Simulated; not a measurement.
# Run report: ZnInGaO4, single-point calculation

The run: single-point calculation of ZnInGaO4 (R3m, 7 atoms in the cell). Method and program: DFT PBE, scalar-relativistic, plane waves, PAW, no spin polarisation.

The structure derives from a Materials Project entry.

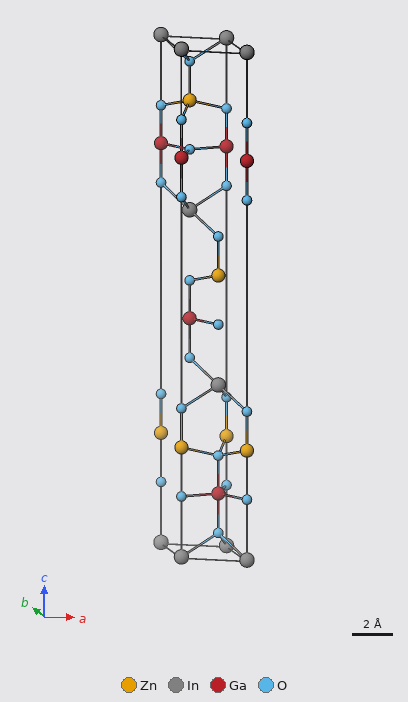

**Figure 1.** The structure as given in the input (ball-and-stick view of the cell 3 times as large as that of the calculation, set on its symmetry axes, seen slightly off an axis).

## Key numbers

| quantity | value |
| --- | --- |
| outcome | converged |
| space group (tolerance 0.01 Å) | R3m (160) |
| electrons treated | 62 |
| free energy | −14971.0917 eV |
| Fermi energy | 8.263 eV |
| gap on the k-point mesh | 1.27 eV |
| pressure | −0.49 GPa |
| largest force (length of the vector) | 0.845 eV/Å |
| hardware | 2 threads of Intel Xeon @ 2.50GHz (Skylake/Cascade Lake), 32 GiB of memory available, shared host |
| wall time | 94 s (CPU time 3.1 min) |
| peak memory | 0.95 GiB |

## Remarks

The program warns: the k-point mesh lowers the symmetry that the run can use.

## Input file
```yaml
crystal:
  lattice:
    - [-1.6803268679, 2.9104115085, 0.0]
    - [-3.3606537358, 0.0, 0.0]
    - [-1.6803268679, 0.9701371695, 8.713405462]
  atoms:
    - { symbol: Zn, position: [0.781618, 0.781618, 0.655146] }
    - { symbol: In, position: [0.997232, 0.997232, 0.008304] }
    - { symbol: Ga, position: [0.2110532385, 0.2110532385, 0.3668402846] }
    - { symbol: O, position: [0.704857, 0.704857, 0.885429] }
    - { symbol: O, position: [0.288642, 0.288642, 0.134074] }
    - { symbol: O, position: [0.878283, 0.878283, 0.365151] }
    - { symbol: O, position: [0.136401, 0.136401, 0.590797] }
basis:
  ecutwfc: 500
  fft_grid_basis: typed
kpoints:
  mp_grid: { grid: [9, 9, 10] }
hamiltonian:
  xc: pbe
  pseudopotentials: { kind: paw }
scf:
  occupations: { method: gaussian, width: 0.05 }
output:
  forces: true
  stress: true
  eigenvalues: true
  bader: true
  write_density: true
  volumetric_format: npy
```

Launched with:
```bash
dft run input.yaml --threads 2 --pin off --max-ram 4096MiB --backend cpu --events-out ev --progress --plain --runs-dir out
```

## What the program printed
```
Warning: crystal.symmetry: narrowed to the stabiliser of the k-point mesh — unitary ops 6 → 2; excluded 4 operations that carry a point of the 9×9×10 mesh (shift [0, 0, 0]) off the mesh (the run samples exactly the mesh kpoints.mp_grid names, as under crystal.symmetry.detect: false, and its converged state has the mesh's symmetry, not the crystal's; ε∞, the Born charges and the force constants of a linear response (`dielectric:` by the response, `phonons.method: dfpt`) are averaged over those of the crystal's operations that the state keeps within a tolerance, where `mesh_tensors`, `unaveraged_element` or `gamma_mean_max_change_ev_ang2` stands beside them; a row that `dielectric.field_direction` solves alone is averaged likewise, with nothing beside; a Γ-centred mesh of equal divisions is mapped onto itself by every operation and keeps the whole group, as does a half-shifted one under kpoints.further_shifts: images)
Engine: dft, x86_64-unknown-linux-gnu
Pseudopotentials: kind: paw
Pseudopotential: Zn, paw, valence charge 12, recommended cutoff 420 eV (normal), Zn.paw
Pseudopotential: In, paw, valence charge 13, recommended cutoff 420 eV (normal), In.paw
Pseudopotential: Ga, paw, valence charge 13, recommended cutoff 420 eV (normal), Ga.paw
Pseudopotential: O, paw, valence charge 6, recommended cutoff 420 eV (normal), O.paw
Functional definition: PBE
  parameter kappa = 0.804
  parameter beta = 0.06672455060314922
  exchange = pbe_x(kappa = kappa, mu = beta*pi^2/3)
  correlation = pbe_c(beta = beta)
Crystal: 7 atoms, lattice volume = 85.225 Å³
Basis set: ecut = 500 eV, 2179 PW (Γ), exchange–correlation on 50×50×144 points (8 copies of the dense FFT grid, shifted against one another)
Bands: 38, of which v1, the nominal top of the filled ones, is band 31 counted from 1 (30 counted from 0)
Symmetry: 2 space group operations
k-points: 230 of 810 (time reversal used)
Non-local potential: Zn, projectors of the file, l = 0: 2, l = 1: 2, l = 2: 3, l = 3: 1
Non-local potential: In, projectors of the file, l = 0: 2, l = 1: 2, l = 2: 2, l = 3: 2
Non-local potential: Ga, projectors of the file, l = 0: 2, l = 1: 2, l = 2: 3, l = 3: 1
Non-local potential: O, projectors of the file, l = 0: 2, l = 1: 2, l = 2: 1
PAW form: soft (Blöchl's): semilocal exchange-correlation on the pseudo side does not see the compensation charge
PAW one-centre angular grid: Zn, 590 points (default); XC on 64 Gauss nodes
PAW one-centre angular grid: In, 590 points (default); XC on 64 Gauss nodes
PAW one-centre angular grid: Ga, 590 points (default); XC on 64 Gauss nodes
PAW one-centre angular grid: O, 110 points (default); XC on 64 Gauss nodes
Initial density: superposition of atomic densities (neutral atoms: chi_scale 0, normalization atom), corrected by the library's trained network
Initial wavefunctions: pseudopotential atomic-orbital guess
Functional: x = pbe(κ = 0.804, μ = 0.2195149727645171), c = pbe(β = 0.06672455060314922)
SCF iter   1: F=—  HF=-14971.092517 eV  |F-HF|=—  |Δ(HF+E_count)|=         —  Δρ=2.29e-3  dr2=8.70e-3  ethr=1.77e-3  ⟨swp⟩=6.1  Hψ=33917  notcnv=0  defer=11
preconditioner: auto → Resta (q_TF=auto, 2.587 Å⁻¹)  ε∞=5.2  [insulator: Δε(μ)=1.320 eV  Ē_g=15.393 eV  σ=0.050 eV  W_gap=1.00  n_scr=30 (ndim 8)  ℏωp=31.7 eV  f_vac=0.049  D(μ)=0.00/eV (n_scr^D=0)  ε∞_Penn≈5.2]
SCF iter   2: F=—  HF=-14971.092276 eV  |F-HF|=—  |Δ(HF+E_count)|=   2.41e-4  Δρ=1.18e-3  dr2=2.50e-3  ethr=1.40e-5  ⟨swp⟩=2.3  Hψ=15877  notcnv=0  defer=43
SCF iter   3: F=—  HF=-14971.091916 eV  |F-HF|=—  |Δ(HF+E_count)|=   3.61e-4  Δρ=6.94e-4  dr2=7.42e-4  ethr=4.03e-6  ⟨swp⟩=2.0  Hψ=12293  notcnv=0  defer=5
automatic band count: iteration 3 solves 37 bands in place of 38: the levels show a gap, and the empty bands left out lie too high to hold charge; the band table lists the bands solved (type scf.n_extra_bands for more)
SCF iter   4: F=—  HF=-14971.091753 eV  |F-HF|=—  |Δ(HF+E_count)|=   1.63e-4  Δρ=1.73e-4  dr2=2.97e-5  ethr=1.20e-6  ⟨swp⟩=2.3  Hψ=11703  notcnv=0  defer=5
SCF iter   5: F=—  HF=-14971.091746 eV  |F-HF|=—  |Δ(HF+E_count)|=   7.50e-6  Δρ=1.45e-4  dr2=1.24e-5  ethr=4.79e-8  ⟨swp⟩=2.0  Hψ=12148  notcnv=0  defer=5
SCF iter   6: F=—  HF=-14971.091742 eV  |F-HF|=—  |Δ(HF+E_count)|=   3.91e-6  Δρ=3.41e-5  dr2=1.35e-6  ethr=2.00e-8  ⟨swp⟩=2.0  Hψ=12162  notcnv=0  defer=9
SCF iter   7: F=—  HF=-14971.091742 eV  |F-HF|=—  |Δ(HF+E_count)|=   1.03e-7  Δρ=1.48e-5  dr2=2.20e-7  ethr=2.17e-9  ⟨swp⟩=2.0  Hψ=12244  notcnv=0  defer=11
SCF iter   8: F=—  HF=-14971.091742 eV  |F-HF|=—  |Δ(HF+E_count)|=   1.64e-7  Δρ=1.26e-5  dr2=1.13e-7  ethr=1.61e-10  ⟨swp⟩=7.5  Hψ=35274  notcnv=0
SCF iter   9: F=-14971.091742 eV  HF=-14971.091742 eV  |F-HF|=4.91e-9  |Δ(HF+E_count)|=   1.41e-8  Δρ=2.74e-6  dr2=6.98e-9  ethr=1.61e-10  ⟨swp⟩=5.2  Hψ=31257  notcnv=0
SCF 1 converged in 9 iterations: F = -14971.091742 eV  dr2 = 6.98e-9
  greatest PAW one-centre occupation: 0.997 electrons in one spin orbital (limit 2), on the Ga atom at site 2 (counted from 0), in its partial waves of l = 2
SCF converged after 9 iterations
Free energy (F): -14971.091742 eV
Harris-Foulkes:  -14971.091742 eV  (|F-HF|=4.91e-9)
Internal energy: -14971.091742 eV  (E = F + TS)
E sigma→0 (E₀):  -14971.091742 eV
Fermi energy:    8.263222 eV
--- Per-component energies (eV) ---
  E_band       = -11.012891
  E_kinetic    = 1189.772407
  E_local      = -5951.418900  (includes V_loc(G=0)·N_el)
  E_nonlocal   = 1617.744637
  E_hartree    = 2500.808379
  E_xc         = -711.116386
  E_vxc        = -579.541710  (∫ρ·V_xc dr)
  E_paw        = -8625.119382  (= ΣΔE_a)
  E_vpaw       = -1289.187900  (= ΣTr[D̂ρ^β])
  E_aug_tail   = 0.003926  (compensation charges beyond the density's cutoff)
  E_ewald      = -4991.766422
  E_smearing   = -0.000000  (= −TS)
  E_closure    = -0.000000  (closes the sum)
  Σ components = -14971.091742   (vs F -14971.091742, Δ=0.00e0)
--- Forces (eV/Å), atoms counted from 1 ---
  atom   1  Zn     0.00000026    -0.00000015     0.24838438
  atom   2  In    -0.00000005     0.00000003     0.27444032
  atom   3  Ga    -0.00000025     0.00000015    -0.84463403
  atom   4  O     -0.00000009     0.00000005    -0.18601738
  atom   5  O      0.00000013    -0.00000007     0.15685073
  atom   6  O      0.00000006    -0.00000003     0.09470792
  atom   7  O     -0.00000008     0.00000005     0.25627436
  max |Σ_I F_I| component: 6.32e-6 eV/Å
--- Stress (GPa, compression-positive) ---
       -0.376810      -0.000003      -0.000000
       -0.000003      -0.376813       0.000000
       -0.000000       0.000000      -0.725073
  P = ⅓ Tr σ = -0.4929 GPa (-4.929 kbar)
--- Band table (eV; the first three rows and the last of 230) ---
  k-point 0: bands = ["-10.6549", "-9.6227", "-9.3925", "-8.6516", "-5.6225", "-5.6225", "-5.2402", "-5.2402", "-4.8691", "-4.7666", "-4.7666", "-4.5828", "-4.4488", "-4.4488", "2.7089", "2.7089", "2.7106", "3.0185", "3.7177", "3.7177", "4.3417", "5.4042", "5.4042", "5.5637", "6.6303", "6.6303", "7.1724", "7.1724", "7.2693", "7.6259", "7.6259", "8.8951", "12.0403", "12.6049", "13.6791", "17.8863", "17.8863"]
  k-point 1: bands = ["-10.6533", "-9.6340", "-9.3839", "-8.6497", "-5.6225", "-5.6225", "-5.2402", "-5.2402", "-4.8742", "-4.7666", "-4.7666", "-4.5787", "-4.4488", "-4.4488", "2.6834", "2.7089", "2.7089", "3.0512", "3.7178", "3.7178", "4.3373", "5.4028", "5.4028", "5.5887", "6.6340", "6.6340", "7.1699", "7.1699", "7.1793", "7.6258", "7.6258", "9.0042", "11.9096", "12.6718", "13.7051", "17.8872", "17.8872"]
  k-point 2: bands = ["-10.6492", "-9.6605", "-9.3643", "-8.6446", "-5.6225", "-5.6225", "-5.2402", "-5.2402", "-4.8868", "-4.7666", "-4.7666", "-4.5685", "-4.4488", "-4.4488", "2.6286", "2.7089", "2.7090", "3.1205", "3.7182", "3.7182", "4.3259", "5.3993", "5.3993", "5.6622", "6.6438", "6.6438", "6.9641", "7.1634", "7.1634", "7.6256", "7.6256", "9.2768", "11.6221", "12.7779", "13.7720", "17.8896", "17.8896"]
  k-point 229: bands = ["-9.9470", "-9.2847", "-9.1044", "-8.9008", "-5.4105", "-5.3301", "-5.2595", "-5.2104", "-4.9321", "-4.6808", "-4.5629", "-4.4207", "-4.2941", "-3.7194", "1.0999", "2.7459", "2.9080", "3.0428", "3.2166", "3.6181", "3.8328", "3.9398", "4.0927", "4.5867", "5.1331", "5.5791", "5.6566", "6.3826", "6.8521", "7.2052", "7.5752", "13.3239", "13.8745", "14.5869", "15.1789", "16.0346", "16.6134"]
--- Bader charges: 7 sites ---
  site symbol  charge [e]  shift [e]
     0     Zn      1.2486     0.0094
     1     In      1.8385     0.0000
     2     Ga      1.8699     0.0111
     3      O     -1.2219     0.0026
     4      O     -1.2278     0.0015
     5      O     -1.2735     0.0071
     6      O     -1.2337     0.0093
  estimated error of the sums over rays = 4.9e-4 e
```

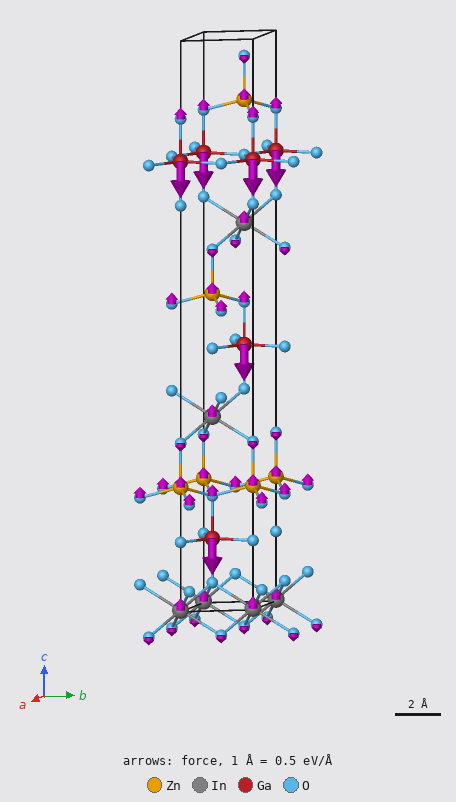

**Figure 2.** Forces on the atoms as pink arrows (ball-and-stick view of the cell 3 times as large as that of the calculation, set on its symmetry axes, seen slightly off an axis; bonded neighbours outside the cell are drawn too). The largest act on Ga3 (0.84 eV/Å); In2 (0.27 eV/Å); O7 (0.26 eV/Å). Atoms are counted from 1 in the order of the input and aren't labelled in the picture. The geometry is not a stationary point of this energy.

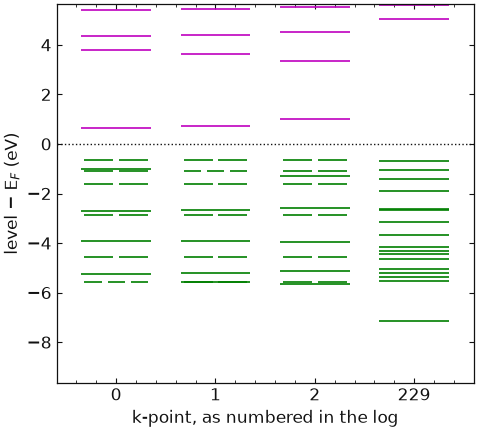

**Figure 3.** Kohn–Sham levels near the Fermi level (dotted) at the few k-points that the log prints; levels within 0.02 eV of each other stand side by side. Among these points the highest filled and lowest empty levels are 1.27 eV apart, which is the gap on the mesh.
